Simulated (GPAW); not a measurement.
# LiF (Griceite): dielectric function

Wanted: the dielectric function of LiF (Griceite), with cost.

Program: GPAW 26.7.0. Level of theory: PBE and many-body steps on it, plane waves. Results are calculated unless marked as measured.

## (1) The starting structure

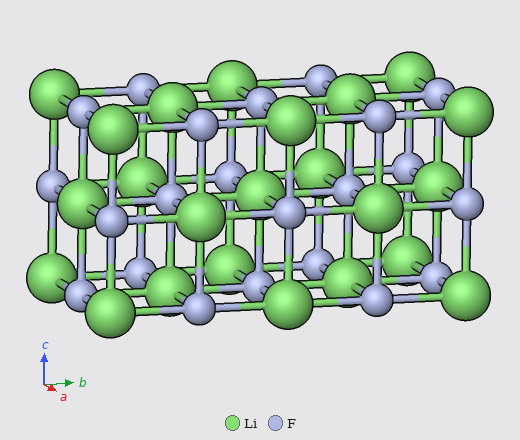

The cell as given, slightly off an axis (lithium green, fluorine light blue). 1×2×1 cells are drawn. This picture shows the conventional cell, with its axes. Some periodic images of atoms are drawn too.

As a file:

```cif
data_structure
_symmetry_space_group_name_H-M 'P 1'
_symmetry_Int_Tables_number 1
_cell_length_a 2.8482
_cell_length_b 2.8482
_cell_length_c 2.8482
_cell_angle_alpha 60.000
_cell_angle_beta 60.000
_cell_angle_gamma 60.000
_cell_volume 16.34
loop_
_atom_site_label
_atom_site_type_symbol
_atom_site_fract_x
_atom_site_fract_y
_atom_site_fract_z
_atom_site_occupancy
Li1 Li 0.00000 0.00000 0.00000 1
F2 F 0.50000 0.50000 0.50000 1
```

The cell and positions come from the Crystallography Open Database and are kept as given unless a step says otherwise.

## (2) Empty states on the mesh, 12×12×12 mesh, 21 bands

This step: GPAW 26.7.0; DFT, PBE, plane waves, PAW.

The sums over transitions need many empty states on a uniform mesh; this step solves for them.

run.py reads:

```python
import json
import numpy as np
from gpaw.mpi import world
from gpaw import GPAW

calc = GPAW('gs.gpw').fixed_density(kpts={'size': (12, 12, 12), 'gamma': True},
    nbands=27,
    convergence={'bands': 21},
    txt='nscf.txt')
calc.write('full.gpw', mode='all')
res = {}
kpts = calc.get_ibz_k_points()
res['kpts'] = kpts
res['eigenvalues'] = [calc.get_eigenvalues(kpt=k) for k in range(len(kpts))]
res['n_electrons'] = calc.get_number_of_electrons()

if world.rank == 0:
    with open('result.json', 'w') as f:
        json.dump(res, f, default=lambda x: x.tolist())
```

Command:

```sh
$ mpirun -n 4 gpaw python run.py
```

Numbers of over 12 decimals in the logs are rounded to 6 here.

The program printed:

```text
Diagonalizing LCAO Hamiltonian
Converting LCAO to pw mode
convergence criteria:
- Maximum integral of absolute [eigenst]ate change: 4e-08 eV^2 / valence electron
maximum number of iterations: 100

SCF iterations
|iter     |     time |      energy | eigst |  dens |
|iter:   1|  |             | +3.47 |       |
|iter:   2|  |             | +1.78 |       |
|iter:   3|  |             | -0.59 |       |
|iter:   4|  |             | -2.33 |       |
|iter:   5|  |             | -4.20 |       |
|iter:   6|  |             | -5.71 |       |
|iter:   7|  |             | -7.00 |       |
|iter:   8|  |             | -7.81c|       |
SCF steps: 8
  __  _  _
 | _ |_)|_||  |
 |__||  | ||/\| - 26.7.0

Input parameters:
  mode=PW(ecut=600.0),
  convergence={'bands': 21},
  gpts=array([18, 18, 18]),
  kpts=MonkhorstPack(size=(12, 12, 12), gamma=True),
  maxiter=100,
  nbands=27,
  occupations=Occupations(name='fermi-dirac', width=0.001, fixmagmom=False),
  parallel={},
  xc=XC(name='PBE')
# Writing to full.gpw (mode='all')
  [... matrices ...]

timing:  # [seconds]
  Total: 0.063  # ━━━━━━━━━━━━━━━━━━━━━━━━━━━━━━━━━━━━━━━━━━━━━━━━━━━━━━━━━━━
```

Elapsed: 7.1 s, on 4 MPI ranks of Intel Xeon Platinum 8375C at 2.90GHz (Ice Lake), shared host; peak memory 0.64 GiB; 28 s of CPU time.

Numbers from this step:

| Quantity | Value |
| --- | --- |
| gap | 9.068 eV |
| k of the valence top | 0.1667, 0.0833, 0.0833 |
| k of the conduction bottom | 0, 0, 0 |
| least direct gap | 9.070 eV |
| k points computed | 72 |
| lowest point of the top converged band, above the valence top | 53.8939 eV |

On this mesh the gap is 9.068 eV.

## (3) RPA response

The response function is computed on a frequency grid, with local fields up to the given cutoff.

This step: linear response, RPA, on PBE, plane waves, PAW.

run.py reads:

```python
import json
import numpy as np
from gpaw.mpi import world
from gpaw.response.df import DielectricFunction

df = DielectricFunction('full.gpw',
    ecut=50,
    nbands=21,
    eta=0.2,
    frequencies={'type': 'nonlinear', 'domega0': 0.05, 'omega2': 10.0},
    intraband=False,
    txt='df.txt')
res = {'optical': {}, 'eels': []}
for d in 'x':
    y0, y = df.get_dielectric_function(direction=d, xc='RPA', filename=None)
    res['optical'][d] = [y0.real, y0.imag, y.real, y.imag]
res['w'] = df.get_frequencies()
for q_c in [[0.0833333333, 0, 0], [0.25, 0, 0], [0.5, 0, 0], [0.75, 0, 0], [1.25, 0, 0]]:
    res['eels'].append(df.get_eels_spectrum(q_c=q_c, xc='RPA', filename=None))

if world.rank == 0:
    with open('result.json', 'w') as f:
        json.dump(res, f, default=lambda x: x.tolist())
```

Command:

```sh
$ mpirun -n 4 gpaw python run.py
```

The program printed:

```text
Using integrator: PointIntegrator
NonLinearFrequencyDescriptor(from 0.000 to 85.992 eV, 378 points)
Nonperiodic BCs:  [False False False]
Using integrator: PointIntegrator
NonLinearFrequencyDescriptor(from 0.000 to 85.992 eV, 378 points)
Nonperiodic BCs:  [False False False]

Calculating chi0 body with:
    Ground state adapter containing:
    Number of spins: 1
    Number of kpoints: 1728
    Number of irreducible kpoints: 72
    Number of completely occupied states: 4
    Number of partially occupied states: 4
    Occupied states memory: 0.35595703125 M / cpu

    Linear response parametrization:
    q_c: [0.0, 0.0, 0.0]
    Number of frequency points: 378
    Planewave cutoff: 50.0
    Number of bands: 21
    Number of planewaves: 15
    Broadening (eta): 0.2
    comm.size: 4
    kncomm.size: 4
    blockcomm.size: 1

    Memory estimate of potentially large arrays:
        chi0_wGG: 1.297760 M / cpu
Integrating chi0 body.

Symmetries of q_c:
    Direct symmetries (Uq -> q): 48
    Indirect symmetries (TUq -> q): 0
In total 48 allowed symmetries.

  [... matrices ...]
72 groups of equivalent kpoints. 95.833333% reduction.

Integral kind: spectral function

Calculating chi0 optical extensions with:
    Ground state adapter containing:
    Number of spins: 1
    Number of kpoints: 1728
    Number of irreducible kpoints: 72
    Number of completely occupied states: 4
    Number of partially occupied states: 4
    Occupied states memory: 0.35595703125 M / cpu

    Linear response parametrization:
    Number of frequency points: 378
    Planewave cutoff: 50.0
    Number of bands: 21
    Number of planewaves: 15
    Broadening (eta): 0.2
Integrating chi0 head and wings.

Symmetries of q_c:
    Direct symmetries (Uq -> q): 48
    Indirect symmetries (TUq -> q): 0
In total 48 allowed symmetries.

  [... matrices ...]
72 groups of equivalent kpoints. 95.833333% reduction.

Integral kind: spectral function wings

Calculating chi0 body with:
    Ground state adapter containing:
    Number of spins: 1
    Number of kpoints: 1728
    Number of irreducible kpoints: 72
    Number of completely occupied states: 4
    Number of partially occupied states: 4
    Occupied states memory: 0.35595703125 M / cpu

    Linear response parametrization:
    q_c: [0.0833333333, 0.0, 0.0]
    Number of frequency points: 378
    Planewave cutoff: 50.0
    Number of bands: 21
    Number of planewaves: 15
    Broadening (eta): 0.2
    comm.size: 4
    kncomm.size: 4
    blockcomm.size: 1

    Memory estimate of potentially large arrays:
        chi0_wGG: 1.297760 M / cpu
Integrating chi0 body.

Symmetries of q_c:
    Direct symmetries (Uq -> q): 6
    Indirect symmetries (TUq -> q): 0
In total 6 allowed symmetries.

  [... matrices ...]
364 groups of equivalent kpoints. 78.935185% reduction.

Integral kind: spectral function

[... 4 further calls ...]
```

The job ended after 8.9 s (4 MPI ranks; peak memory 0.79 GiB).

Numbers from this step:

```yaml
eps_at_zero_frequency: 1.935
the_same_without_local_fields: 2.016
```

The static value is 1.93.

The ε₂ has structure finer than the step of the table below, so its rows give means over 2.5 eV, whole bins alone (the curve runs from 0 to 39.8 eV). Peaks (eV: height): xx, no local fields 11.40: 2.35, 17.20: 2.12, 19.60: 3.09; xx, local fields 11.40: 2.29, 17.20: 1.73, 21.80: 2.72.

RPA, broadening 0.2 eV. Table of ε₂ by photon energy; means over each step:

```
photon energy (eV)  xx, no local fields  xx, local fields
               2.5              0.00500           0.00467
               5.0               0.0134            0.0126
               7.5               0.0465            0.0451
              10.0                0.961             0.955
              12.5                 1.69              1.62
              15.0                0.801             0.684
              17.5                 1.44              1.14
              20.0                 2.53              1.74
              22.5                0.834              1.29
              25.0                0.337             0.325
              27.5                0.322             0.296
              30.0                0.299             0.270
              32.5                0.275             0.248
              35.0                0.261             0.217
              37.5                0.440             0.298
```

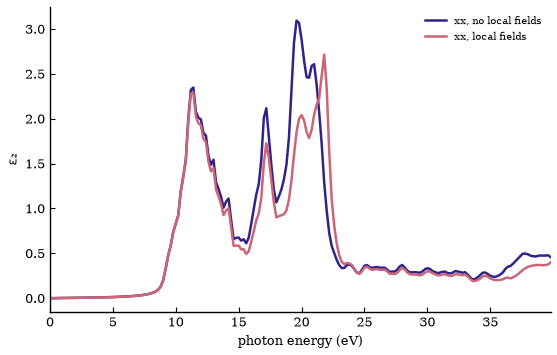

ε₂ against photon energy.

The loss function, xx has structure finer than the step of the table below, so its rows give means over 2.5 eV, whole bins alone (the curve runs from 0 to 39.8 eV). Peaks (eV: height): 13.20: 0.467, 23.40: 2.51.

Optical limit, local fields. Loss function, xx against energy loss; means over each step:

```
energy loss (eV)  loss function, xx
             2.5            0.00120
             5.0            0.00293
             7.5            0.00768
            10.0             0.0881
            12.5              0.365
            15.0              0.284
            17.5              0.290
            20.0              0.322
            22.5               1.11
            25.0               1.14
            27.5              0.556
            30.0              0.408
            32.5              0.346
            35.0              0.264
            37.5              0.295
```

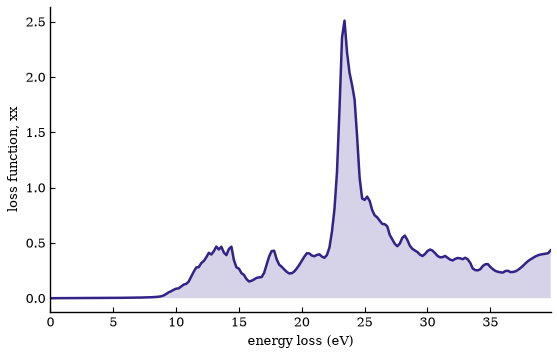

Loss function, xx, plotted against energy loss.

The -Im 1/eps(q) has structure finer than the step of the table below, so its rows give means over 2.5 eV, whole bins alone (the curve runs from 0 to 39.8 eV). Peaks (eV: height): q = 0.225 1/A 13.40: 0.481, 23.40: 2.46; q = 0.675 1/A 23.40: 2.28; q = 1.351 1/A 23.60: 1.55; q = 2.026 1/A 23.60: 0.753, 33.20: 0.305; q = 3.377 1/A 23.80: 0.111.

RPA, local fields; q along the first reciprocal vector. Table of -Im 1/eps(q) by energy loss; means over each step:

```
energy loss (eV)  q = 0.225 1/A  q = 0.675 1/A  q = 1.351 1/A  q = 2.026 1/A  q = 3.377 1/A
             2.5        0.00117         9.8e-4         5.9e-4         3.3e-4         1.0e-4
             5.0        0.00285        0.00232        0.00134         7.2e-4         2.4e-4
             7.5        0.00722        0.00518        0.00258        0.00137         4.7e-4
            10.0         0.0816         0.0471        0.00717        0.00576        0.00274
            12.5          0.353          0.268         0.0887         0.0322         0.0196
            15.0          0.282          0.287          0.206         0.0734         0.0251
            17.5          0.286          0.279          0.231          0.142         0.0270
            20.0          0.309          0.297          0.249          0.148         0.0444
            22.5           1.05           1.00          0.715          0.391         0.0727
            25.0           1.19          0.927          0.557          0.316         0.0595
            27.5          0.568          0.455          0.251          0.125         0.0325
            30.0          0.428          0.403          0.282          0.161         0.0467
            32.5          0.367          0.401          0.382          0.271         0.0846
            35.0          0.269          0.273          0.283          0.211         0.0828
            37.5          0.299          0.299          0.316          0.271          0.103
```

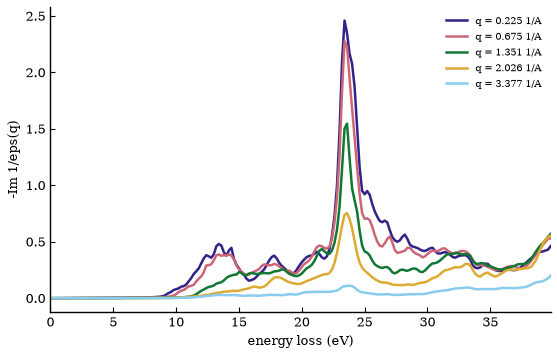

-Im 1/eps(q) against energy loss.

## (4) ALDA response

This step: linear response, ALDA, on PBE, plane waves, PAW.

Changes to run.py since step 3:

```diff
@@ -14,7 +14,7 @@
 for d in 'x':
-    y0, y = df.get_dielectric_function(direction=d, xc='RPA', filename=None)
+    y0, y = df.get_dielectric_function(direction=d, xc='ALDA', filename=None)
     res['optical'][d] = [y0.real, y0.imag, y.real, y.imag]
 res['w'] = df.get_frequencies()
-for q_c in [[0.0833333333, 0, 0], [0.25, 0, 0], [0.5, 0, 0], [0.75, 0, 0], [1.25, 0, 0]]:
-    res['eels'].append(df.get_eels_spectrum(q_c=q_c, xc='RPA', filename=None))
+for q_c in [[0.5, 0, 0]]:
+    res['eels'].append(df.get_eels_spectrum(q_c=q_c, xc='ALDA', filename=None))
```

Command:

```sh
$ mpirun -n 4 gpaw python run.py
```

The program printed:

```text
Using integrator: PointIntegrator
NonLinearFrequencyDescriptor(from 0.000 to 85.992 eV, 378 points)
Nonperiodic BCs:  [False False False]
Using integrator: PointIntegrator
NonLinearFrequencyDescriptor(from 0.000 to 85.992 eV, 378 points)
Nonperiodic BCs:  [False False False]

Calculating chi0 body with:
    Ground state adapter containing:
    Number of spins: 1
    Number of kpoints: 1728
    Number of irreducible kpoints: 72
    Number of completely occupied states: 4
    Number of partially occupied states: 4
    Occupied states memory: 0.35595703125 M / cpu

    Linear response parametrization:
    q_c: [0.0, 0.0, 0.0]
    Number of frequency points: 378
    Planewave cutoff: 50.0
    Number of bands: 21
    Number of planewaves: 15
    Broadening (eta): 0.2
    comm.size: 4
    kncomm.size: 4
    blockcomm.size: 1

    Memory estimate of potentially large arrays:
        chi0_wGG: 1.297760 M / cpu
Integrating chi0 body.

Symmetries of q_c:
    Direct symmetries (Uq -> q): 48
    Indirect symmetries (TUq -> q): 0
In total 48 allowed symmetries.

  [... matrices ...]
72 groups of equivalent kpoints. 95.833333% reduction.

Integral kind: spectral function

Calculating chi0 optical extensions with:
    Ground state adapter containing:
    Number of spins: 1
    Number of kpoints: 1728
    Number of irreducible kpoints: 72
    Number of completely occupied states: 4
    Number of partially occupied states: 4
    Occupied states memory: 0.35595703125 M / cpu

    Linear response parametrization:
    Number of frequency points: 378
    Planewave cutoff: 50.0
    Number of bands: 21
    Number of planewaves: 15
    Broadening (eta): 0.2
Integrating chi0 head and wings.

Symmetries of q_c:
    Direct symmetries (Uq -> q): 48
    Indirect symmetries (TUq -> q): 0
[...]
RSHE of atom 0
      (l,m)   max weight  avg weight  included
      (0,0)   1.00000000  1.00000000  yes
      (1,-1)  0.00000000  0.00000000  yes
      (1,0)   0.00000000  0.00000000  yes
[...]
In total: 1.0 of the surface norm square is covered on average
      In total: 1.0 of the surface norm square could be covered on average

    RSHE of atom 1
      (l,m)   max weight  avg weight  included
[...]
In total: 1.0 of the surface norm square is covered on average
      In total: 1.0 of the surface norm square could be covered on average

  [... matrices ...]

Calculating chi0 body with:
    Ground state adapter containing:
    Number of spins: 1
    Number of kpoints: 1728
    Number of irreducible kpoints: 72
    Number of completely occupied states: 4
    Number of partially occupied states: 4
    Occupied states memory: 0.35595703125 M / cpu

    Linear response parametrization:
    q_c: [0.5, 0.0, 0.0]
    Number of frequency points: 378
    Planewave cutoff: 50.0
    Number of bands: 21
    Number of planewaves: 14
    Broadening (eta): 0.2
    comm.size: 4
    kncomm.size: 4
    blockcomm.size: 1

    Memory estimate of potentially large arrays:
        chi0_wGG: 1.130493 M / cpu
Integrating chi0 body.

Symmetries of q_c:
    Direct symmetries (Uq -> q): 12
    Indirect symmetries (TUq -> q): 0
In total 12 allowed symmetries.

  [... matrices ...]
189 groups of equivalent kpoints. 89.0625% reduction.

Integral kind: spectral function

Calculating ALDA kernel
Calculating f(G)
    Calculating PAW corrections

    RSHE of atom 0
      (l,m)   max weight  avg weight  included
[...]
In total: 1.0 of the surface norm square is covered on average
      In total: 1.0 of the surface norm square could be covered on average

    RSHE of atom 1
      (l,m)   max weight  avg weight  included
[...]
(4,1)   0.00000000  0.00000000  yes
      (4,2)   0.00000000  0.00000000  yes
[... further lines of this kind ...]
      In total: 1.0 of the surface norm square is covered on average
      In total: 1.0 of the surface norm square could be covered on average
```

Run time: 4.8 s. Hardware: 4 MPI ranks; peak memory 0.82 GiB; 19 s of CPU time.

Numbers from this step:

| Quantity | Value |
| --- | --- |
| ε at zero frequency | 1.973 |
| the same without local fields | 2.016 |

The static value is 1.97.

## (5) RPA response, local-field cutoff (12×12×12 mesh, 21 bands, screening to 100 eV, broadening 0.2 eV)

This step: linear response, RPA, on PBE, plane waves, PAW.

Changes to run.py since step 4:

```diff
@@ -6,3 +6,3 @@
 df = DielectricFunction('full.gpw',
-    ecut=50,
+    ecut=100,
     nbands=21,
@@ -14,3 +14,3 @@
 for d in 'x':
-    y0, y = df.get_dielectric_function(direction=d, xc='ALDA', filename=None)
+    y0, y = df.get_dielectric_function(direction=d, xc='RPA', filename=None)
     res['optical'][d] = [y0.real, y0.imag, y.real, y.imag]
@@ -18,3 +18,3 @@
 for q_c in [[0.5, 0, 0]]:
-    res['eels'].append(df.get_eels_spectrum(q_c=q_c, xc='ALDA', filename=None))
+    res['eels'].append(df.get_eels_spectrum(q_c=q_c, xc='RPA', filename=None))
```

Command:

```sh
$ mpirun -n 4 gpaw python run.py
```

The program printed:

```text
Using integrator: PointIntegrator
NonLinearFrequencyDescriptor(from 0.000 to 85.992 eV, 378 points)
Nonperiodic BCs:  [False False False]
Using integrator: PointIntegrator
NonLinearFrequencyDescriptor(from 0.000 to 85.992 eV, 378 points)
Nonperiodic BCs:  [False False False]

Calculating chi0 body with:
    Ground state adapter containing:
    Number of spins: 1
    Number of kpoints: 1728
    Number of irreducible kpoints: 72
    Number of completely occupied states: 4
    Number of partially occupied states: 4
    Occupied states memory: 0.35595703125 M / cpu

    Linear response parametrization:
    q_c: [0.0, 0.0, 0.0]
    Number of frequency points: 378
    Planewave cutoff: 100.0
    Number of bands: 21
    Number of planewaves: 27
    Broadening (eta): 0.2
    comm.size: 4
    kncomm.size: 4
    blockcomm.size: 1

    Memory estimate of potentially large arrays:
        chi0_wGG: 4.204742 M / cpu
Integrating chi0 body.

Symmetries of q_c:
    Direct symmetries (Uq -> q): 48
    Indirect symmetries (TUq -> q): 0
In total 48 allowed symmetries.

  [... matrices ...]
72 groups of equivalent kpoints. 95.833333% reduction.

Integral kind: spectral function

Calculating chi0 optical extensions with:
    Ground state adapter containing:
    Number of spins: 1
    Number of kpoints: 1728
    Number of irreducible kpoints: 72
    Number of completely occupied states: 4
    Number of partially occupied states: 4
    Occupied states memory: 0.35595703125 M / cpu

    Linear response parametrization:
    Number of frequency points: 378
    Planewave cutoff: 100.0
    Number of bands: 21
    Number of planewaves: 27
    Broadening (eta): 0.2
Integrating chi0 head and wings.

Symmetries of q_c:
    Direct symmetries (Uq -> q): 48
    Indirect symmetries (TUq -> q): 0
In total 48 allowed symmetries.

  [... matrices ...]
72 groups of equivalent kpoints. 95.833333% reduction.

Integral kind: spectral function wings

Calculating chi0 body with:
    Ground state adapter containing:
    Number of spins: 1
    Number of kpoints: 1728
    Number of irreducible kpoints: 72
    Number of completely occupied states: 4
    Number of partially occupied states: 4
    Occupied states memory: 0.35595703125 M / cpu

    Linear response parametrization:
    q_c: [0.5, 0.0, 0.0]
    Number of frequency points: 378
    Planewave cutoff: 100.0
    Number of bands: 21
    Number of planewaves: 40
    Broadening (eta): 0.2
    comm.size: 4
    kncomm.size: 4
    blockcomm.size: 1

    Memory estimate of potentially large arrays:
        chi0_wGG: 9.228515625 M / cpu
Integrating chi0 body.

Symmetries of q_c:
    Direct symmetries (Uq -> q): 12
    Indirect symmetries (TUq -> q): 0
In total 12 allowed symmetries.

  [... matrices ...]
189 groups of equivalent kpoints. 89.0625% reduction.

Integral kind: spectral function
```

Run time: 4.7 s. Hardware: 4 MPI ranks; peak memory 0.85 GiB; 18 s of CPU time.

This step gave:

```
ε at zero frequency           : 1.933
the same without local fields : 2.016
```

The static value is 1.93.

(Part 1 of 2 ends here.)

[Paths, hosts, dates, memory and timing lines, banners, echoed tables and standing remarks are left out of the program output.]

[Logs are printed without paths, hosts, clocks, repeated set-up lines and the standing remarks that a program may print on its own settings, such as how far it seeks lower states.]

[Runs of the session that timed out or met a known fault of the program may be left out.]

[Hosts, paths, dates, database ids (printed as entryN), source tags and the programs' standing remarks are cut or masked in the printed files.]
